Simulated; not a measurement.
# Geometry relaxation of NiCl₂ (part 1 of 2)

- system: NiCl₂ (R-3m, 3 atoms in the cell)
- method: DFT, PBE, dispersion d3bj, plane waves, PAW, Ueff = 6.2 eV on Ni d, spin-polarised

The structure derives from an entry of the Crystallography Open Database. Figures and captions count atoms from 1; the log counts them from 0 in places.

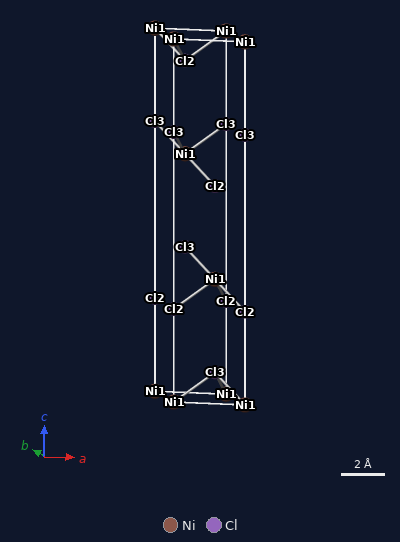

Fig. 1: The input geometry (ball-and-stick view of the cell 3 times as large as that of the calculation, set on its symmetry axes, seen slightly off an axis; atoms are numbered from 1 in the order of the input).

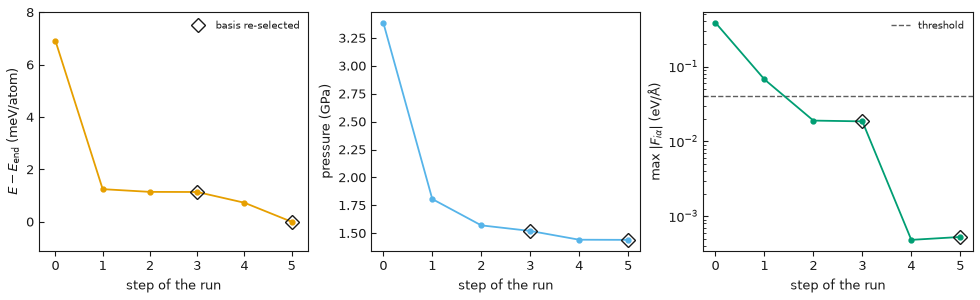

Fig. 2: Progress of the relaxation, step by step (the first geometry is step 0 here and step 1 in the log).

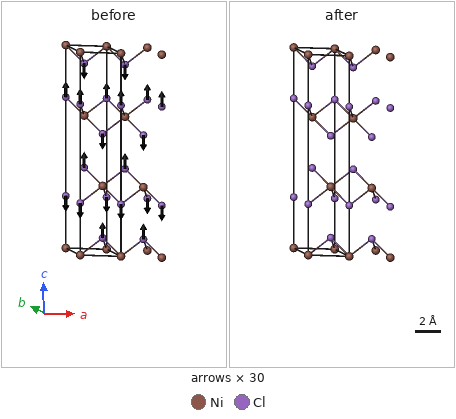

Fig. 3: Before (left) and after (right) the relaxation, at one scale (ball-and-stick view of the cell 3 times as large as that of the calculation, set on its symmetry axes, repeated 2 × 1 × 1, seen slightly off an axis). The black arrows give the displacements (without the part carried along by the change of the cell), magnified 30 times. The largest moves relative to the cell, 0.045 Å, are those of Cl2 and Cl3. Ni stays in place. The drawn cell changes at constant volume: a = b 3.443 → 3.464 Å (+0.6 %), c 17.173 → 16.967 Å (−1.2 %). Among the contacts that change: Ni1–Cl2 2.386 → 2.412 Å. The space group stays R-3m (No. 166). After 3 geometry steps the energy has fallen by 6.2 meV per atom. Largest force component: 0.38 eV/Å at the start, 0.00053 eV/Å at the end. The pressure goes from 3.39 to 1.44 GPa. 1 further SCF at an unchanged geometry re-selected the plane-wave basis for the new cell. The energy change given includes the shifts at the re-selections in mid-walk, which come without any move. A last SCF at the same geometry on a re-selected plane-wave basis shifts the energy by −0.7 meV per atom. (Atoms are counted from 1 in the order of the input.)

The input and output of the run follow.

The input
```yaml
crystal:
  lattice:
    - [1.7214484602, 0.9938787319, 5.7241871338]
    - [-1.7214484602, 0.9938787319, 5.7241871338]
    - [0.0, -1.9877574638, 5.7241871338]
  atoms:
    - { symbol: Ni, position: [0.0, 0.0, 0.0], spin: 1.85 }
    - { symbol: Cl, position: [0.2564914521, 0.2564914521, 0.2564914521] }
    - { symbol: Cl, position: [0.7435085479, 0.7435085479, 0.7435085479] }
basis:
  ecutwfc: 300
  ecutrho_ratio: 4
kpoints:
  mp_grid: { grid: [6, 6, 6] }
hamiltonian:
  xc: pbe
  hubbard:
    sites:
      - { species: Ni, l: d, u_eff: 6.2, starting_ns: start.occupation_matrices }
    ns_hold: { iters: 6 }
  dispersion: d3bj
scf:
  occupations: { method: gaussian, width: 0.05 }
  lower_state_search: "off"
output:
  forces: true
  stress: true
  eigenvalues: true
  populations: true
magnetization:
  spin_polarized: true
relax:
  f_tol: 0.04
  max_steps: 40
  cell: { stress_tol: 0.4, fix: [volume] }
```

Run as:
```bash
dft run input.yaml --threads 2 --pin off --max-ram 5120MiB --backend cpu --events-out ev --progress --plain --runs-dir out
```

Output
```
Warning: basis.ecutwfc = 300 eV is below the records' recommended 420 eV, and the density's cutoff is lower with it unless basis.ecutrho_ratio is high enough to keep the records' density cutoff: compare with a run at a higher cutoff
Warning: basis.ecutrho_ratio = 4 (ecutrho = 1200 eV) is below the records' recommended 1680 eV
basis.fft_grid_basis auto: the FFT boxes are laid along the combinations [[1, 0, -1], [0, 1, -1], [0, 0, 1]] of the cell's own vectors, 3.443, 3.443 and 6.059 Å long. The dense box has 20×20×36 points. Along the cell's own vectors, as sized, it would have 36×36×36, 3.24 times as many. Of the 12 symmetry operations that the crystal satisfies within crystal.symmetry.tolerance (time reversal apart; of a slab, those that keep its plane) the dense box along the cell's own vectors carries 12, and the one as laid loses 8 of those. basis.fft_grid_basis: typed keeps the cell's own vectors: state it where this run's energies or levels are differenced outside the engine with another run's, or held beside a run that keeps those vectors.
Ni: projections on atomic orbitals take those of the free atom [Ne] 3s2 3p6 3d8 4s2, of charge +0.00 (hamiltonian.pseudopotentials.projection_atoms); the dataset's partial waves leave at most 1.6e-6 of an orbital's norm unspanned inside its sphere
Cl: projections on atomic orbitals take those of the free atom [Ne] 3s2 3p5, of charge +0.00 (hamiltonian.pseudopotentials.projection_atoms); the dataset's partial waves leave at most 2.1e-7 of an orbital's norm unspanned inside its sphere
hamiltonian.hubbard.sites[].starting_ns: atoms 0 take their starting occupation matrices from start.occupation_matrices, whose run converged (SHA-256 )
Engine: dft, x86_64-unknown-linux-gnu
Pseudopotentials: kind: paw
Pseudopotential: Ni, paw, valence charge 18, recommended cutoff 420 eV (normal), Ni.paw
Pseudopotential: Cl, paw, valence charge 7, recommended cutoff 420 eV (normal), Cl.paw
Functional definition: PBE
  parameter kappa = 0.804
  parameter beta = 0.06672455060314922
  exchange = pbe_x(kappa = kappa, mu = beta*pi^2/3)
  correlation = pbe_c(beta = beta)
Crystal: 3 atoms, lattice volume = 58.761 Å³
Basis set: ecut = 300 eV, 677 PW (Γ), FFT grids on a1−a3, a2−a3, a3, exchange–correlation on 40×40×72 points (8 copies of the dense FFT grid, shifted against one another)
Bands: 21, of which v1, the nominal top of the filled ones, is band 16 counted from 1 (15 counted from 0)
Symmetry: 12 space group operations
Space group: R-3m (ITA 166), of the structure as read, at distance tolerance 3.9e-5 Å
Magnetic group: BNS 166.97 (UNI 1327), of the structure as read, at distance tolerance 3.9e-5 Å
k-points: 32 of 216
Non-local potential: Ni, projectors of the file, l = 0: 3, l = 1: 2, l = 2: 3, l = 3: 1
Non-local potential: Cl, projectors of the file, l = 0: 2, l = 1: 2, l = 2: 2
PAW form: soft (Blöchl's): semilocal exchange-correlation on the pseudo side does not see the compensation charge
PAW one-centre angular grid: Ni, 590 points (default); XC on 64 Gauss nodes
PAW one-centre angular grid: Cl, 110 points (default); XC on 64 Gauss nodes
Initial density: superposition of atomic densities (chi_scale 0.1, normalization cell, long waves kept (reshape's long-wave potential 0.24 eV rms))
Starting moments: Σ|m| = 1.85 μB on 1 of 3 sites
Initial wavefunctions: pseudopotential atomic-orbital guess
Functional: x = pbe(κ = 0.804, μ = 0.2195149727645171), c = pbe(β = 0.06672455060314922)
SCF iter   1: F=—  HF=-8007.374185 eV  |F-HF|=—  |Δ(HF+E_count)|=         —  Δρ=2.59e-1 (↑6.70e-2 ↓2.59e-1)  dr2=6.18e1  dr2_m=5.21e0  M=0.613 μB ∫|m|=0.627 μB  β_m=0.30  ethr=3.10e-3  ⟨swp⟩=6.0  Hψ=6162  notcnv=0
preconditioner: auto → Kerker (q_TF=auto, 2.465 Å⁻¹)  [metal: Δε(μ)=0.010 eV  Ē_g=13.765 eV  σ=0.050 eV  W_gap=0.12  n_scr=16 (ndim 8)  ℏωp=23.7 eV  f_vac=0.070  D(μ)=5.31/eV (n_scr^D=60)]
spin=Collinear: Kerker preconditioning applied to the charge; magnetization (m = ρ↑ − ρ↓) channel mixes plain (no charge-response kernel on spin).
SCF iter   2: F=—  HF=-8000.200839 eV  |F-HF|=—  |Δ(HF+E_count)|=    7.17e0  Δρ=7.08e-2 (↑2.37e-2 ↓7.08e-2)  dr2=1.97e0  dr2_m=6.55e-1  M=2.000 μB ∫|m|=2.020 μB  β_m=1.00  ethr=3.10e-3  ⟨swp⟩=3.1  Hψ=3972  notcnv=0  defer=33
preconditioner: auto → none  [insulator: Δε(μ)=2.067 eV  Ē_g=12.501 eV  σ=0.050 eV  W_gap=1.00  n_scr=16 (ndim 8)  ℏωp=23.7 eV  f_vac=0.049  D(μ)=0.00/eV (n_scr^D=0)  ε∞_Penn≈4.6]
SCF iter   3: F=—  HF=-7999.302272 eV  |F-HF|=—  |Δ(HF+E_count)|=   8.99e-1  Δρ=2.72e-2 (↑2.03e-2 ↓2.72e-2)  dr2=2.69e-1  dr2_m=1.79e-2  M=2.000 μB ∫|m|=2.051 μB  β_m=1.00  ethr=3.10e-3  ⟨swp⟩=2.5  Hψ=3067  notcnv=0  defer=52
SCF iter   4: F=—  HF=-7999.447156 eV  |F-HF|=—  |Δ(HF+E_count)|=   1.45e-1  Δρ=1.25e-2 (↑1.24e-2 ↓1.25e-2)  dr2=6.58e-2  dr2_m=1.16e-3  M=2.000 μB ∫|m|=2.055 μB  β_m=0.30  ethr=8.42e-4  ⟨swp⟩=2.2  Hψ=2742  notcnv=0  defer=52
Mixer restart at iter 4: flushing history
spin-set hold released at iteration 4 (site moments contracting): the magnetisation degrees of freedom join the quasi-Newton model from the next iteration; the mixer history was flushed
SCF iter   5: F=—  HF=-7999.622740 eV  |F-HF|=—  |Δ(HF+E_count)|=   1.76e-1  Δρ=9.22e-3 (↑8.61e-3 ↓9.22e-3)  dr2=2.80e-2  dr2_m=2.26e-3  M=2.000 μB ∫|m|=2.056 μB  β_m=0.65  ethr=2.06e-4  ⟨swp⟩=2.4  Hψ=2438  notcnv=0  defer=52
SCF iter   6: F=—  HF=-7999.819248 eV  |F-HF|=—  |Δ(HF+E_count)|=   1.97e-1  Δρ=1.44e-3 (↑1.34e-3 ↓1.44e-3)  dr2=5.46e-4  dr2_m=9.20e-4  M=2.000 μB ∫|m|=2.057 μB  β_m=0.76  ethr=8.74e-5  ⟨swp⟩=2.1  Hψ=2589  notcnv=0  defer=52
SCF iter   7: F=—  HF=-7999.819676 eV  |F-HF|=—  |Δ(HF+E_count)|=   4.28e-4  Δρ=5.23e-4 (↑4.32e-4 ↓5.23e-4)  dr2=1.17e-3  dr2_m=9.63e-6  M=2.000 μB ∫|m|=2.056 μB  β_m=0.76  ethr=1.71e-6  ⟨swp⟩=2.0  Hψ=2637  notcnv=0  defer=52
Mixer restart at iter 7: flushing history
SCF iter   8: F=—  HF=-7999.819691 eV  |F-HF|=—  |Δ(HF+E_count)|=         —  Δρ=6.80e-5 (↑5.07e-5 ↓6.80e-5)  dr2=8.80e-6  dr2_m=2.22e-7  M=2.000 μB ∫|m|=2.056 μB  β_m=0.76  ethr=1.71e-6  ⟨swp⟩=2.0  Hψ=1928  notcnv=0  defer=52
SCF iter   9: F=—  HF=-7999.819965 eV  |F-HF|=—  |Δ(HF+E_count)|=   2.74e-4  Δρ=4.04e-4 (↑3.90e-5 ↓4.04e-4)  dr2=1.33e-4  dr2_m=2.17e-5  M=2.000 μB ∫|m|=2.056 μB  β_m=0.76  ethr=2.75e-8  ⟨swp⟩=2.0  Hψ=2106  notcnv=0  defer=52
SCF iter  10: F=—  HF=-7999.820094 eV  |F-HF|=—  |Δ(HF+E_count)|=   1.29e-4  Δρ=4.94e-4 (↑3.77e-4 ↓4.94e-4)  dr2=4.63e-4  dr2_m=2.49e-6  M=2.000 μB ∫|m|=2.056 μB  β_m=0.55  ethr=2.75e-8  ⟨swp⟩=3.0  Hψ=2893  notcnv=0  defer=52
SCF iter  11: F=—  HF=-7999.820001 eV  |F-HF|=—  |Δ(HF+E_count)|=   9.29e-5  Δρ=1.94e-4 (↑2.26e-5 ↓1.94e-4)  dr2=1.58e-5  dr2_m=5.74e-6  M=2.000 μB ∫|m|=2.056 μB  β_m=0.62  ethr=2.75e-8  ⟨swp⟩=3.0  Hψ=2712  notcnv=0  defer=52
SCF iter  12: F=—  HF=-7999.820000 eV  |F-HF|=—  |Δ(HF+E_count)|=   8.87e-7  Δρ=3.92e-5 (↑3.92e-5 ↓3.62e-5)  dr2=2.67e-6  dr2_m=4.98e-7  M=2.000 μB ∫|m|=2.056 μB  β_m=0.55  ethr=2.75e-8  ⟨swp⟩=2.1  Hψ=2162  notcnv=0  defer=52
iter 13 did not close the SCF: its close was put off for a magnetic moment that had not settled (scf_convergence_deferred on its scf_iter line)
SCF iter  13: F=-7999.819999 eV  HF=-7999.819999 eV  |F-HF|=2.92e-8  |Δ(HF+E_count)|=   6.66e-7  Δρ=1.04e-5 (↑4.19e-6 ↓1.04e-5)  dr2=1.50e-8  dr2_m=2.37e-8  M=2.000 μB ∫|m|=2.056 μB  β_m=0.70  ethr=3.13e-10  ⟨swp⟩=6.2  Hψ=6434  notcnv=0
SCF iter  14: F=-7999.819999 eV  HF=-7999.819999 eV  |F-HF|=1.07e-8  |Δ(HF+E_count)|=   5.36e-8  Δρ=6.21e-6 (↑1.49e-6 ↓6.21e-6)  dr2=7.35e-9  dr2_m=6.03e-9  M=2.000 μB ∫|m|=2.056 μB  ethr=4.68e-11  ⟨swp⟩=1.8  Hψ=3931  notcnv=0
SCF 1 converged in 14 iterations: F = -7999.819999 eV  dr2 = 7.35e-9
  greatest PAW one-centre occupation: 1.003 electrons in one spin orbital (limit 2), on the Ni atom at site 0 (counted from 0), in its partial waves of l = 1
relax step   1: F+E_penalty+E_count = -7999.81999921 eV  Δ(F+E_penalty+E_count) = +0.000e0 eV  max|allowed force component| = 3.849e-1 eV/Å  Δτ_max = 0.0000 Å  P = +3.386 GPa  Ω = 58.761 Å³  fix = [volume]  reactions: volume +3.386 GPa  (14 SCF iters, dr2 threshold 1.00e-7 eV, accepted)
Initial density: handed on by an earlier stage of this run
Starting moments: Σ|m| = 1.85 μB on 1 of 3 sites; this step starts from the density that it was given
Initial wavefunctions: those handed on with the density
iter 1 solved again at ethr=6.23e-6 eV; its pass at ethr=3.10e-3 eV (dr2=1.99e-3 eV) is discarded
```

Time and hardware: the run behind this (3 atoms in its input) needed 14 s of wall time on 2 threads of Intel Xeon Platinum 8488C (Sapphire Rapids), with a peak memory of 0.39 GiB. The host was shared, and the program was a development build.
